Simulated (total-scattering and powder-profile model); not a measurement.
# Reading crystallite size from peak widths: Al₃FeSi₂

Al₃FeSi₂, tetragonal, space group I4cm (No. 108), a = 6.042 Å and c = 9.555 Å (computed by DFT). The lines were simulated for Co Kα₁ and Kα₂ radiation with everything equal but the crystallites: large ones, ones of 30 nm and 20 nm, and ones with a microstrain of 0.2 %. The left panel shows the shape that the simulation gives one line, without its neighbours; the right one shows the widths of all lines. All widths are those of the Kα₁ line alone; the Kα₂ line beside it widens the peak that is measured.

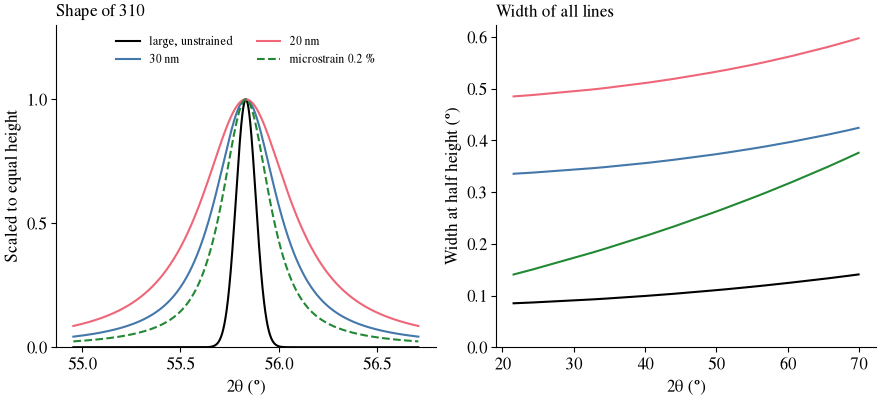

(310) at 55.8° is 0.118° wide for large, unstrained crystallites, which is the instrument's share, and 0.549° for crystallites of 20 nm. Scherrer's formula D = 0.9λ/(β cos θ), with the difference of 0.430° as β, gives 24 nm against the 20 nm put in; the two widths don't simply add, since the instrument's part is Gaussian and that of the size Lorentzian. Microstrain, a spread of the lattice constants, broadens lines by 4ε tan θ and so acts most at high angles (0.141° to 0.376° wide over this range at 0.2 %), while the size broadens them by 1/cos θ, nearly evenly at low angles. That difference tells the two apart. Whether Al₃FeSi₂ takes this structure at room conditions isn't tested here.
